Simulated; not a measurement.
# Electron–phonon coupling in CaPd₂As₂

CaPd₂As₂, tetragonal, space group I4/mmm (No. 139), with a = 4.277 Å and c = 10.128 Å. Computed with PBEsol: phonons by linear response on 4 × 4 × 4 wavevectors and couplings interpolated to a 20 × 20 × 20 mesh, at the computed lattice constants.

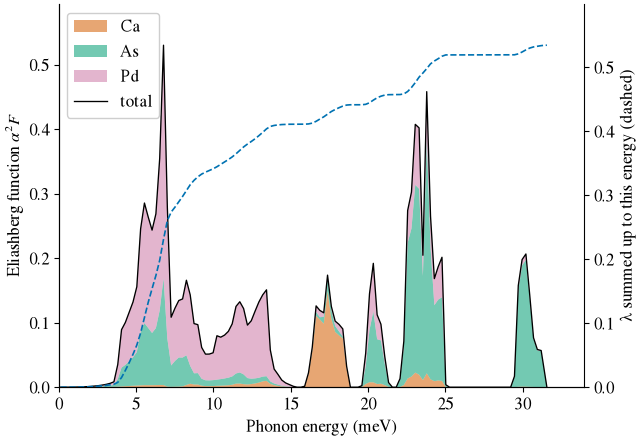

α²F counts the phonons at each energy, weighted by how strongly they scatter electrons at the Fermi level; λ is twice the integral of α²F(ω)/ω. The dashed line ends at λ = 0.53. Phonons under 7.2 meV supply half of it. Pd accounts for 58 % of λ. The logarithmic mean of the phonon energies, weighted by the coupling, is 8.9 meV. With μ* = 0.1 for the Coulomb repulsion the Allen–Dynes formula turns these numbers into a superconducting transition near 2 K, an estimate that depends strongly on λ and μ*. Halving the mesh of the coupling within this run changes λ by 4 %, so it is settled no better than that.

Cost of the run (DFPT phonons and electron-phonon coupling, PBEsol, CaAs2Pd2, 5 atoms, k-mesh 12×12×12, cutoff 420 eV, q-mesh 4×4×4, dense mesh 20×20×20): 4.4 min of wall time on 1 × NVIDIA GB200 with 16 threads of Arm Neoverse V2, shared host.
